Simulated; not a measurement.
# Dopants and impurities in GaP

Foreign atoms in GaP (F4̄3m): Zn on a Ga site (Zn_Ga); Si on a Ga site (Si_Ga); Sn on a Ga site (Sn_Ga); Mg on a Ga site (Mg_Ga). All were run with HSE06, at geometries from r²SCAN. Each line is the lowest formation energy of one defect, its slope the charge, its dots the transition levels. Chemical potentials are those of the pure elements.

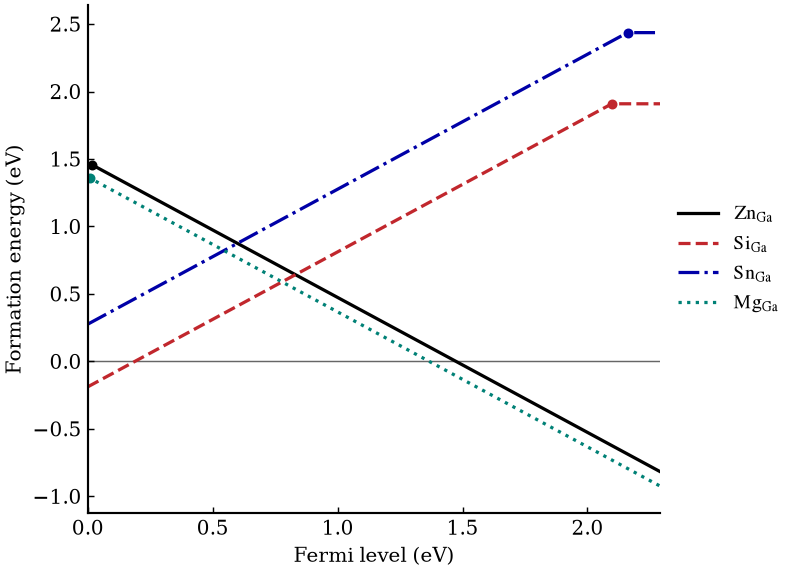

Mg_Ga and Zn_Ga are acceptors with their level in the gap; Mg_Ga has the shallowest, 0.01 eV above the valence edge. Sn_Ga and Si_Ga are donors with their level in the gap; Sn_Ga has the shallowest, 0.13 eV below the conduction edge.

```
defect  charge states  transition levels above the valence edge (eV)
 Zn_Ga        0 to −1                                   0/−1 at 0.02
 Si_Ga        +1 to 0                                   +1/0 at 2.10
 Sn_Ga        +1 to 0                                   +1/0 at 2.16
 Mg_Ga        0 to −1                                   0/−1 at 0.01
```

Charged states carry finite-size corrections of up to 0.29 eV. Levels within about 0.2 eV of a band edge can't be told from shallow ones in a cell of 54 atoms. The gap is 2.29 eV in HSE06. Compounds of the foreign elements can set lower chemical potentials, which raises each defect's energy by an amount of its own and leaves its levels alone; so compare slopes and levels rather than heights.

Values given without a source come from calculations.

Wall times in the study that this comes from, which may hold more runs than are used here, on shared hosts:

| run | level | formula | atoms | charge | k-mesh | cutoff | hardware | runs | wall time |
| --- | --- | --- | --- | --- | --- | --- | --- | --- | --- |
| SCF | HSE06 | ZnGa26P27 | 54 | -1 to +1 | 2×2×2 | 420 eV | 1 × NVIDIA GB200 (shared by up to 2 runs) with 32 threads of Arm Neoverse V2 | 2 | 26 to 34 s each |
| SCF and fields at the nuclei | HSE06, spin-polarised | ZnGa26P27 | 54 | 0 to +1 | 2×2×2 | 420 eV | 1 × NVIDIA GB200 (shared by up to 2 runs) with 32 threads of Arm Neoverse V2 | 2 | 47 to 59 s each |
| SCF | HSE06 | GaP | 54 | 0 | 2×2×2 | 420 eV | 1 × NVIDIA GB200 (shared by up to 2 runs) with 32 threads of Arm Neoverse V2 | 4 | 11 to 14 s each |
| SCF | HSE06 | GaP | 2 | 0 | 6×6×6 | 420 eV | 1 × NVIDIA GB200 (shared by up to 2 runs) with 32 threads of Arm Neoverse V2 | 4 | 2.8 to 4.7 s each |
| place-levels (post-processing) | HSE06 | ZnGa26P27 | 54 | 0 | – | – | 32 threads of Arm Neoverse V2 | 1 | 0.26 s |
| SCF | HSE06 | Ga26SiP27 | 54 | -1 to +1 | 2×2×2 | 420 eV | 1 × NVIDIA GB200 (shared by up to 2 runs) with 32 threads of Arm Neoverse V2 | 2 | 24 to 28 s each |
| SCF and fields at the nuclei | HSE06, spin-polarised | Ga26SiP27 | 54 | 0 | 2×2×2 | 420 eV | 1 × NVIDIA GB200 (shared by up to 2 runs) with 32 threads of Arm Neoverse V2 | 1 | 55 s |
| place-levels (post-processing) | HSE06 | Ga26SiP27 | 54 | 0 | – | – | 32 threads of Arm Neoverse V2 | 1 | 0.2 s |
| SCF | HSE06 | Ga26SnP27 | 54 | -1 to +1 | 2×2×2 | 420 eV | 1 × NVIDIA GB200 (shared by up to 2 runs) with 32 threads of Arm Neoverse V2 | 2 | 24 to 27 s each |
| SCF and fields at the nuclei | HSE06, spin-polarised | Ga26SnP27 | 54 | 0 | 2×2×2 | 420 eV | 1 × NVIDIA GB200 (shared by up to 2 runs) with 32 threads of Arm Neoverse V2 | 1 | 47 s |
| place-levels (post-processing) | HSE06 | Ga26SnP27 | 54 | 0 | – | – | 32 threads of Arm Neoverse V2 | 1 | 0.21 s |
| SCF | HSE06 | MgGa26P27 | 54 | -1 to +1 | 2×2×2 | 420 eV | 1 × NVIDIA GB200 (shared by up to 2 runs) with 32 threads of Arm Neoverse V2 | 2 | 20 to 26 s each |
| SCF and fields at the nuclei | HSE06, spin-polarised | MgGa26P27 | 54 | 0 to +1 | 2×2×2 | 420 eV | 1 × NVIDIA GB200 (shared by up to 2 runs) with 32 threads of Arm Neoverse V2 | 2 | 49 to 50 s each |
| place-levels (post-processing) | HSE06 | MgGa26P27 | 54 | 0 | – | – | 32 threads of Arm Neoverse V2 | 1 | 0.25 s |

Each time is that of one step. Some steps read the files of earlier runs, which need not all be listed here.
